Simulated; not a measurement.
# BHS (triplet): PBE, BLYP, r2SCAN, B97M-V, PBE0, B3LYP over vertical spin and charge gaps, def2-QZVPP

How well do these functionals follow the top wave-function level for BHS (triplet) over vertical spin and charge gaps?

Program: an electronic-structure code, Gaussian basis. Level of theory: def2-QZVPP, all electrons in the functionals. These are calculated values, not measurements.

To be run: PBE, BLYP, r2SCAN, B97M-V, PBE0, B3LYP, at charge 0, triplet; charge 0, singlet; charge 0, quintet; charge 1, doublet; charge 1, quartet.

2 further runs of the same task are left out: 2 set aside as unsound or not needed.

**1. The system**

The geometry is a PBE0/def2-TZVP stationary point (not a proven minimum).

3 atoms, charge 0, spin multiplicity 3.

Atoms are counted from 1 here; the program's logs count them from 0.

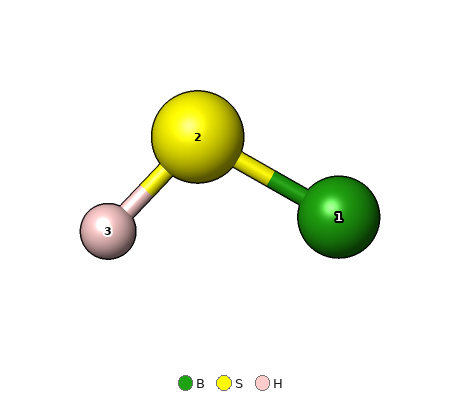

The geometry (boron green, sulfur yellow, hydrogen pink); atoms are numbered from 1 in the order of the file.

No dispersion term is added; B97M-V holds VV10 nonlocal correlation. B3LYP takes the VWN-RPA correlation.

The geometry shown and the zero of energy belong to the point charge 0, triplet. The yardstick, UCCSD(T), and other wave-function levels (R restricted, U unrestricted, valence and pair active spaces) come from earlier runs.

**2. PBE, charge 0, triplet**

in.yaml reads:

```yaml
crystal:
  periodic: [false, false, false]
  atoms:
    - {symbol: B, position_ang: [0.000000, 0.089300, 1.293314]}
    - {symbol: S, position_ang: [0.000000, -0.068618, -0.409085]}
    - {symbol: H, position_ang: [0.000000, 1.225097, -0.857906]}
basis:
  gaussian: {orbitals: "def2-QZVPP.json"}
magnetization: {spin_polarized: true, initial_magnetization: 2}
hamiltonian: {xc: {name: PBE}}
output: {orbitals: {seedname: orbitals}}
```

Started as:

```
dft run in.yaml --threads 1 --pin off --events-out ev --progress --plain --max-ram 2393MiB
```

The log of the run, shortened:

```text
Functional definition: PBE
  name "PBE"
  cite "Perdew, Burke & Ernzerhof, Phys. Rev. Lett. 77, 3865 (1996) doi:10.1103/PhysRevLett.77.3865"
  parent pbe
[...]
583 factors; their error is unknown
[...]
mean field -11519.23954012 eV, -423.3242450783 hartree, gradient 3.7e-5 eV, S^2 2.011774; 0 other end points of the search recorded, 0 dependent functions left out
reference -11519.23957829 eV, -423.3242464811 hartree; 12, 10 occupied and 145, 147 virtual orbitals, 583 factors
Total energy: -11519.23957829 eV, -423.3242464811 hartree
```

Run time: 2.8 s. Hardware: 1 thread of Arm Neoverse V2, shared host.

From the report: ⟨S²⟩ of the determinant 2.012 (pure triplet: 2.00).

**3. PBE, charge 0, singlet**

in.yaml, as its differences from that of step 2:

```diff
@@ -8,3 +8,3 @@
   gaussian: {orbitals: "def2-QZVPP.json"}
-magnetization: {spin_polarized: true, initial_magnetization: 2}
+magnetization: {spin_polarized: true, initial_magnetization: 0}
 hamiltonian: {xc: {name: PBE}}
```

Launched as before.

The log of the run, shortened:

```text
Functional definition: PBE
  name "PBE"
  cite "Perdew, Burke & Ernzerhof, Phys. Rev. Lett. 77, 3865 (1996) doi:10.1103/PhysRevLett.77.3865"
  parent pbe
[...]
583 factors; their error is unknown
[...]
mean field -11520.13830974 eV, -423.3572742527 hartree, gradient 2.1e-5 eV, S^2 0.153436; 6 other end points of the search recorded, 0 dependent functions left out
reference -11520.13834162 eV, -423.3572754242 hartree; 11, 11 occupied and 146, 146 virtual orbitals, 583 factors
Total energy: -11520.13834162 eV, -423.3572754242 hartree
```

Run time: 12 s. Hardware: 1 thread of Arm Neoverse V2, shared host; peak memory 0.25 GiB.

From the report: ⟨S²⟩ of the determinant 0.153 (pure singlet: 0.00).

From charge 0, triplet: -0.899 eV.

**4. PBE, charge 0, quintet**

in.yaml, as its differences from that of step 3:

```diff
@@ -8,3 +8,3 @@
   gaussian: {orbitals: "def2-QZVPP.json"}
-magnetization: {spin_polarized: true, initial_magnetization: 0}
+magnetization: {spin_polarized: true, initial_magnetization: 4}
 hamiltonian: {xc: {name: PBE}}
```

The command is unchanged.

The log of the run, shortened:

```text
Functional definition: PBE
  name "PBE"
  cite "Perdew, Burke & Ernzerhof, Phys. Rev. Lett. 77, 3865 (1996) doi:10.1103/PhysRevLett.77.3865"
  parent pbe
[...]
583 factors; their error is unknown
[...]
mean field -11514.80828410 eV, -423.1613994231 hartree, gradient 3.6e-5 eV, S^2 6.005862; 3 other end points of the search recorded, 0 dependent functions left out
reference -11514.80832589 eV, -423.1614009591 hartree; 13, 9 occupied and 144, 148 virtual orbitals, 583 factors
Total energy: -11514.80832589 eV, -423.1614009591 hartree
```

Wall time 5 s (1 thread of Arm Neoverse V2, shared host).

From the report: ⟨S²⟩ of the determinant 6.006 (pure quintet: 6.00).

From charge 0, triplet: +4.431 eV.

**5. PBE, charge 1, doublet**

in.yaml, as its differences from that of step 4:

```diff
@@ -8,3 +8,4 @@
   gaussian: {orbitals: "def2-QZVPP.json"}
-magnetization: {spin_polarized: true, initial_magnetization: 4}
+total_charge: 1
+magnetization: {spin_polarized: true, initial_magnetization: 1}
 hamiltonian: {xc: {name: PBE}}
```

The command is unchanged.

The log of the run, shortened:

```text
Functional definition: PBE
  name "PBE"
  cite "Perdew, Burke & Ernzerhof, Phys. Rev. Lett. 77, 3865 (1996) doi:10.1103/PhysRevLett.77.3865"
  parent pbe
[...]
583 factors; their error is unknown
[...]
mean field -11511.32093180 eV, -423.0332415901 hartree, gradient 4.0e-5 eV, S^2 0.760042; 0 other end points of the search recorded, 0 dependent functions left out
reference -11511.32096841 eV, -423.0332429355 hartree; 11, 10 occupied and 146, 147 virtual orbitals, 583 factors
Total energy: -11511.32096841 eV, -423.0332429355 hartree
```

Wall time 3.3 s (1 thread of Arm Neoverse V2, shared host).

From the report: ⟨S²⟩ of the determinant 0.760 (pure doublet: 0.75).

From charge 0, triplet: +7.919 eV.

**6. PBE, charge 1, quartet**

in.yaml, as its differences from that of step 5:

```diff
@@ -9,3 +9,3 @@
 total_charge: 1
-magnetization: {spin_polarized: true, initial_magnetization: 1}
+magnetization: {spin_polarized: true, initial_magnetization: 3}
 hamiltonian: {xc: {name: PBE}}
```

Launched as before.

The log of the run, shortened:

```text
Functional definition: PBE
  name "PBE"
  cite "Perdew, Burke & Ernzerhof, Phys. Rev. Lett. 77, 3865 (1996) doi:10.1103/PhysRevLett.77.3865"
  parent pbe
[...]
583 factors; their error is unknown
[...]
mean field -11507.94614797 eV, -422.9092205719 hartree, gradient 4.9e-5 eV, S^2 3.753991; 4 other end points of the search recorded, 0 dependent functions left out
reference -11507.94619170 eV, -422.9092221789 hartree; 12, 9 occupied and 145, 148 virtual orbitals, 583 factors
Total energy: -11507.94619170 eV, -422.9092221789 hartree
```

Wall time 5.5 s (1 thread of Arm Neoverse V2, shared host).

From the report: ⟨S²⟩ of the determinant 3.754 (pure quartet: 3.75).

From charge 0, triplet: +11.293 eV.

**7. BLYP, charge 0, triplet**

in.yaml, as its differences from that of step 6:

```diff
@@ -8,5 +8,3 @@
   gaussian: {orbitals: "def2-QZVPP.json"}
-total_charge: 1
-magnetization: {spin_polarized: true, initial_magnetization: 3}
-hamiltonian: {xc: {name: PBE}}
-output: {orbitals: {seedname: orbitals}}
+magnetization: {spin_polarized: true, initial_magnetization: 2}
+hamiltonian: {xc: {name: BLYP}}
```

Launched as before.

The log of the run, shortened:

```text
Functional definition: BLYP
  name "BLYP"
  cite "Becke, Phys. Rev. A 38, 3098 (1988) doi:10.1103/PhysRevA.38.3098"
  cite "Lee, Yang & Parr, Phys. Rev. B 37, 785 (1988) doi:10.1103/PhysRevB.37.785"
[...]
583 factors; their error is unknown
[...]
mean field -11524.68105826 eV, -423.5242171815 hartree, gradient 2.3e-5 eV, S^2 2.006809; 0 other end points of the search recorded, 0 dependent functions left out
reference -11524.68132085 eV, -423.5242268315 hartree; 12, 10 occupied and 145, 147 virtual orbitals, 583 factors
Total energy: -11524.68132085 eV, -423.5242268315 hartree
```

Run time: 2.9 s. Hardware: 1 thread of Arm Neoverse V2, shared host.

From the report: ⟨S²⟩ of the determinant 2.007 (pure triplet: 2.00).

**8. BLYP, charge 0, singlet**

in.yaml, as its differences from that of step 7:

```diff
@@ -8,3 +8,3 @@
   gaussian: {orbitals: "def2-QZVPP.json"}
-magnetization: {spin_polarized: true, initial_magnetization: 2}
+magnetization: {spin_polarized: true, initial_magnetization: 0}
 hamiltonian: {xc: {name: BLYP}}
```

The command is unchanged.

The log of the run, shortened:

```text
Functional definition: BLYP
  name "BLYP"
  cite "Becke, Phys. Rev. A 38, 3098 (1988) doi:10.1103/PhysRevA.38.3098"
  cite "Lee, Yang & Parr, Phys. Rev. B 37, 785 (1988) doi:10.1103/PhysRevB.37.785"
[...]
583 factors; their error is unknown
[...]
mean field -11525.77653075 eV, -423.5644750531 hartree, gradient 6.7e-6 eV, S^2 0.015264; 6 other end points of the search recorded, 0 dependent functions left out
reference -11525.77678162 eV, -423.5644842724 hartree; 11, 11 occupied and 146, 146 virtual orbitals, 583 factors
Total energy: -11525.77678162 eV, -423.5644842724 hartree
```

Run time: 17 s. Hardware: 1 thread of Arm Neoverse V2, shared host; peak memory 0.25 GiB.

From the report: ⟨S²⟩ of the determinant 0.015 (pure singlet: 0.00).

From charge 0, triplet: -1.095 eV.

**9. BLYP, charge 0, quintet**

in.yaml, as its differences from that of step 8:

```diff
@@ -8,3 +8,3 @@
   gaussian: {orbitals: "def2-QZVPP.json"}
-magnetization: {spin_polarized: true, initial_magnetization: 0}
+magnetization: {spin_polarized: true, initial_magnetization: 4}
 hamiltonian: {xc: {name: BLYP}}
```

Same command.

The log of the run, shortened:

```text
Functional definition: BLYP
  name "BLYP"
  cite "Becke, Phys. Rev. A 38, 3098 (1988) doi:10.1103/PhysRevA.38.3098"
  cite "Lee, Yang & Parr, Phys. Rev. B 37, 785 (1988) doi:10.1103/PhysRevB.37.785"
[...]
583 factors; their error is unknown
[...]
mean field -11520.06215173 eV, -423.3544754976 hartree, gradient 2.5e-5 eV, S^2 6.004718; 3 other end points of the search recorded, 0 dependent functions left out
reference -11520.06242441 eV, -423.3544855184 hartree; 13, 9 occupied and 144, 148 virtual orbitals, 583 factors
Total energy: -11520.06242441 eV, -423.3544855184 hartree
```

Wall time 6 s (1 thread of Arm Neoverse V2, shared host).

From the report: ⟨S²⟩ of the determinant 6.005 (pure quintet: 6.00).

From charge 0, triplet: +4.619 eV.

**10. BLYP, charge 1, doublet**

in.yaml, as its differences from that of step 9:

```diff
@@ -8,3 +8,4 @@
   gaussian: {orbitals: "def2-QZVPP.json"}
-magnetization: {spin_polarized: true, initial_magnetization: 4}
+total_charge: 1
+magnetization: {spin_polarized: true, initial_magnetization: 1}
 hamiltonian: {xc: {name: BLYP}}
```

Launched as before.

The log of the run, shortened:

```text
Functional definition: BLYP
  name "BLYP"
  cite "Becke, Phys. Rev. A 38, 3098 (1988) doi:10.1103/PhysRevA.38.3098"
  cite "Lee, Yang & Parr, Phys. Rev. B 37, 785 (1988) doi:10.1103/PhysRevB.37.785"
[...]
583 factors; their error is unknown
[...]
mean field -11516.99432737 eV, -423.2417350319 hartree, gradient 2.6e-5 eV, S^2 0.756263; 0 other end points of the search recorded, 0 dependent functions left out
reference -11516.99459083 eV, -423.2417447137 hartree; 11, 10 occupied and 146, 147 virtual orbitals, 583 factors
Total energy: -11516.99459083 eV, -423.2417447137 hartree
```

Wall time 3.5 s (1 thread of Arm Neoverse V2, shared host).

From the report: ⟨S²⟩ of the determinant 0.756 (pure doublet: 0.75).

From charge 0, triplet: +7.687 eV.

**11. BLYP, charge 1, quartet**

in.yaml, as its differences from that of step 10:

```diff
@@ -9,3 +9,3 @@
 total_charge: 1
-magnetization: {spin_polarized: true, initial_magnetization: 1}
+magnetization: {spin_polarized: true, initial_magnetization: 3}
 hamiltonian: {xc: {name: BLYP}}
```

The command is unchanged.

The log of the run, shortened:

```text
Functional definition: BLYP
  name "BLYP"
  cite "Becke, Phys. Rev. A 38, 3098 (1988) doi:10.1103/PhysRevA.38.3098"
  cite "Lee, Yang & Parr, Phys. Rev. B 37, 785 (1988) doi:10.1103/PhysRevB.37.785"
[...]
583 factors; their error is unknown
[...]
mean field -11513.52429136 eV, -423.1142135604 hartree, gradient 3.9e-5 eV, S^2 3.753492; 4 other end points of the search recorded, 0 dependent functions left out
reference -11513.52457018 eV, -423.1142238067 hartree; 12, 9 occupied and 145, 148 virtual orbitals, 583 factors
Total energy: -11513.52457018 eV, -423.1142238067 hartree
```

It took 7.5 s on 1 thread of Arm Neoverse V2, shared host.

From the report: ⟨S²⟩ of the determinant 3.753 (pure quartet: 3.75).

From charge 0, triplet: +11.157 eV.

**12. r2SCAN, charge 0, triplet**

in.yaml, as its differences from that of step 11:

```diff
@@ -8,4 +8,3 @@
   gaussian: {orbitals: "def2-QZVPP.json"}
-total_charge: 1
-magnetization: {spin_polarized: true, initial_magnetization: 3}
-hamiltonian: {xc: {name: BLYP}}
+magnetization: {spin_polarized: true, initial_magnetization: 2}
+hamiltonian: {xc: {name: r2SCAN}}
```

Launched as before.

The log of the run, shortened:

```text
Functional definition: r2SCAN
  name "r2SCAN"
  cite "Furness, Kaplan, Ning, Perdew & Sun, J. Phys. Chem. Lett. 11, 8208 (2020) doi:10.1021/acs.jpclett.0c02405"
  cite "Furness, Kaplan, Ning, Perdew & Sun, J. Phys. Chem. Lett. 11, 9248 (2020) doi:10.1021/acs.jpclett.0c03077"
  parent r2scan
[...]
583 factors; their error is unknown
[...]
mean field -11523.98738494 eV, -423.4987251573 hartree, gradient 3.2e-5 eV, S^2 2.014414; 0 other end points of the search recorded, 0 dependent functions left out
reference -11523.98740071 eV, -423.4987257371 hartree; 12, 10 occupied and 145, 147 virtual orbitals, 583 factors
Total energy: -11523.98740071 eV, -423.4987257371 hartree
```

Wall time 6 s (1 thread of Arm Neoverse V2, shared host).

From the report: ⟨S²⟩ of the determinant 2.014 (pure triplet: 2.00).

**13. r2SCAN, charge 0, singlet**

in.yaml, as its differences from that of step 12:

```diff
@@ -8,3 +8,3 @@
   gaussian: {orbitals: "def2-QZVPP.json"}
-magnetization: {spin_polarized: true, initial_magnetization: 2}
+magnetization: {spin_polarized: true, initial_magnetization: 0}
 hamiltonian: {xc: {name: r2SCAN}}
```

Launched as before.

The log of the run, shortened:

```text
Functional definition: r2SCAN
  name "r2SCAN"
  cite "Furness, Kaplan, Ning, Perdew & Sun, J. Phys. Chem. Lett. 11, 8208 (2020) doi:10.1021/acs.jpclett.0c02405"
  cite "Furness, Kaplan, Ning, Perdew & Sun, J. Phys. Chem. Lett. 11, 9248 (2020) doi:10.1021/acs.jpclett.0c03077"
  parent r2scan
[...]
583 factors; their error is unknown
[...]
mean field -11524.69102109 eV, -423.5245833090 hartree, gradient 3.2e-5 eV, S^2 0.397405; 2 other end points of the search recorded, 0 dependent functions left out
reference -11524.69103437 eV, -423.5245837970 hartree; 11, 11 occupied and 146, 146 virtual orbitals, 583 factors
Total energy: -11524.69103437 eV, -423.5245837970 hartree
```

Wall time 14 s (1 thread of Arm Neoverse V2, shared host); peak memory 0.26 GiB.

From the report: ⟨S²⟩ of the determinant 0.397 (pure singlet: 0.00).

From charge 0, triplet: -0.704 eV.

**14. r2SCAN, charge 0, quintet**

in.yaml, as its differences from that of step 13:

```diff
@@ -8,3 +8,3 @@
   gaussian: {orbitals: "def2-QZVPP.json"}
-magnetization: {spin_polarized: true, initial_magnetization: 0}
+magnetization: {spin_polarized: true, initial_magnetization: 4}
 hamiltonian: {xc: {name: r2SCAN}}
```

The command is unchanged.

The log of the run, shortened:

```text
Functional definition: r2SCAN
  name "r2SCAN"
  cite "Furness, Kaplan, Ning, Perdew & Sun, J. Phys. Chem. Lett. 11, 8208 (2020) doi:10.1021/acs.jpclett.0c02405"
  cite "Furness, Kaplan, Ning, Perdew & Sun, J. Phys. Chem. Lett. 11, 9248 (2020) doi:10.1021/acs.jpclett.0c03077"
  parent r2scan
[...]
583 factors; their error is unknown
[...]
mean field -11519.68548860 eV, -423.3406333827 hartree, gradient 3.1e-5 eV, S^2 6.012066; 0 other end points of the search recorded, 0 dependent functions left out
reference -11519.68550538 eV, -423.3406339994 hartree; 13, 9 occupied and 144, 148 virtual orbitals, 583 factors
Total energy: -11519.68550538 eV, -423.3406339994 hartree
```

Wall time 6 s (1 thread of Arm Neoverse V2, shared host).

From the report: ⟨S²⟩ of the determinant 6.012 (pure quintet: 6.00).

From charge 0, triplet: +4.302 eV.

**15. r2SCAN, charge 1, doublet**

in.yaml, as its differences from that of step 14:

```diff
@@ -8,3 +8,4 @@
   gaussian: {orbitals: "def2-QZVPP.json"}
-magnetization: {spin_polarized: true, initial_magnetization: 4}
+total_charge: 1
+magnetization: {spin_polarized: true, initial_magnetization: 1}
 hamiltonian: {xc: {name: r2SCAN}}
```

The command is unchanged.

The log of the run, shortened:

```text
Functional definition: r2SCAN
  name "r2SCAN"
  cite "Furness, Kaplan, Ning, Perdew & Sun, J. Phys. Chem. Lett. 11, 8208 (2020) doi:10.1021/acs.jpclett.0c02405"
  cite "Furness, Kaplan, Ning, Perdew & Sun, J. Phys. Chem. Lett. 11, 9248 (2020) doi:10.1021/acs.jpclett.0c03077"
  parent r2scan
[...]
583 factors; their error is unknown
[...]
mean field -11515.93636821 eV, -423.2028557495 hartree, gradient 5.3e-5 eV, S^2 0.766964; 0 other end points of the search recorded, 0 dependent functions left out
reference -11515.93638090 eV, -423.2028562161 hartree; 11, 10 occupied and 146, 147 virtual orbitals, 583 factors
Total energy: -11515.93638090 eV, -423.2028562161 hartree
```

It took 6.5 s on 1 thread of Arm Neoverse V2, shared host.

From the report: ⟨S²⟩ of the determinant 0.767 (pure doublet: 0.75).

From charge 0, triplet: +8.051 eV.

**16. r2SCAN, charge 1, quartet**

in.yaml, as its differences from that of step 15:

```diff
@@ -9,3 +9,3 @@
 total_charge: 1
-magnetization: {spin_polarized: true, initial_magnetization: 1}
+magnetization: {spin_polarized: true, initial_magnetization: 3}
 hamiltonian: {xc: {name: r2SCAN}}
```

The command is unchanged.

The log of the run, shortened:

```text
Functional definition: r2SCAN
  name "r2SCAN"
  cite "Furness, Kaplan, Ning, Perdew & Sun, J. Phys. Chem. Lett. 11, 8208 (2020) doi:10.1021/acs.jpclett.0c02405"
  cite "Furness, Kaplan, Ning, Perdew & Sun, J. Phys. Chem. Lett. 11, 9248 (2020) doi:10.1021/acs.jpclett.0c03077"
  parent r2scan
[...]
583 factors; their error is unknown
[...]
mean field -11512.75312384 eV, -423.0858736768 hartree, gradient 1.2e-5 eV, S^2 3.758647; 4 other end points of the search recorded, 0 dependent functions left out
reference -11512.75313880 eV, -423.0858742265 hartree; 12, 9 occupied and 145, 148 virtual orbitals, 583 factors
Total energy: -11512.75313880 eV, -423.0858742265 hartree
```

Wall time 13 s (1 thread of Arm Neoverse V2, shared host); peak memory 0.25 GiB.

From the report: ⟨S²⟩ of the determinant 3.759 (pure quartet: 3.75).

From charge 0, triplet: +11.234 eV.

**17. B97M-V, charge 0, triplet**

in.yaml, as its differences from that of step 16:

```diff
@@ -8,4 +8,3 @@
   gaussian: {orbitals: "def2-QZVPP.json"}
-total_charge: 1
-magnetization: {spin_polarized: true, initial_magnetization: 3}
-hamiltonian: {xc: {name: r2SCAN}}
+magnetization: {spin_polarized: true, initial_magnetization: 2}
+hamiltonian: {xc: {name: B97M-V}}
```

The command is unchanged.

The log of the run, shortened:

```text
Functional definition: B97M-V
  name "B97M-V"
  cite "Mardirossian & Head-Gordon, J. Chem. Phys. 142, 074111 (2015) doi:10.1063/1.4907719"
  cite "Becke, J. Chem. Phys. 107, 8554 (1997) doi:10.1063/1.475007"
  cite "Vydrov & Van Voorhis, J. Chem. Phys. 133, 244103 (2010) doi:10.1063/1.3521275"
  # Of w^i u^j: cxij and so on, Table III.
[...]
  gx(w, u) = cx00 + cx01*u + cx02*u^2 + (cx10 + cx11*u)*w
[...]
  gos(w, u) = cos00 + cos01*u + cos03*u^3 + cos10*w + cos32*w^3*u^2
[...]
      + integral(e_c_pw_mod_opposite_spin*gos(b97_w_opposite, b97_u_opposite)) + vv10(b, c)
583 factors; their error is unknown
[...]
mean field -11522.46909390 eV, -423.4429289907 hartree, gradient 6.4e-5 eV, S^2 2.014048; 0 other end points of the search recorded, 0 dependent functions left out
reference -11522.46914961 eV, -423.4429310380 hartree; 12, 10 occupied and 145, 147 virtual orbitals, 583 factors
Total energy: -11522.46914961 eV, -423.4429310380 hartree
```

Run time: 10 s. Hardware: 1 thread of Arm Neoverse V2, shared host; peak memory 0.28 GiB.

From the report: ⟨S²⟩ of the determinant 2.014 (pure triplet: 2.00).

**18. B97M-V, charge 0, singlet**

in.yaml, as its differences from that of step 17:

```diff
@@ -8,3 +8,3 @@
   gaussian: {orbitals: "def2-QZVPP.json"}
-magnetization: {spin_polarized: true, initial_magnetization: 2}
+magnetization: {spin_polarized: true, initial_magnetization: 0}
 hamiltonian: {xc: {name: B97M-V}}
```

Same command.

The log of the run, shortened:

```text
Functional definition: B97M-V
  name "B97M-V"
  cite "Mardirossian & Head-Gordon, J. Chem. Phys. 142, 074111 (2015) doi:10.1063/1.4907719"
  cite "Becke, J. Chem. Phys. 107, 8554 (1997) doi:10.1063/1.475007"
  cite "Vydrov & Van Voorhis, J. Chem. Phys. 133, 244103 (2010) doi:10.1063/1.3521275"
  # Of w^i u^j: cxij and so on, Table III.
[...]
  gx(w, u) = cx00 + cx01*u + cx02*u^2 + (cx10 + cx11*u)*w
[...]
  gos(w, u) = cos00 + cos01*u + cos03*u^3 + cos10*w + cos32*w^3*u^2
[...]
      + integral(e_c_pw_mod_opposite_spin*gos(b97_w_opposite, b97_u_opposite)) + vv10(b, c)
583 factors; their error is unknown
[...]
mean field -11523.56451729 eV, -423.4831850577 hartree, gradient 6.2e-6 eV, S^2 0.000000; 2 other end points of the search recorded, 0 dependent functions left out
reference -11523.56456293 eV, -423.4831867350 hartree; 11, 11 occupied and 146, 146 virtual orbitals, 583 factors
Total energy: -11523.56456293 eV, -423.4831867350 hartree
```

It took 24 s on 1 thread of Arm Neoverse V2, shared host; peak memory 0.32 GiB.

From the report: ⟨S²⟩ of the determinant 0.000 (pure singlet: 0.00).

From charge 0, triplet: -1.095 eV.

(Continued in part 2 of 2.)
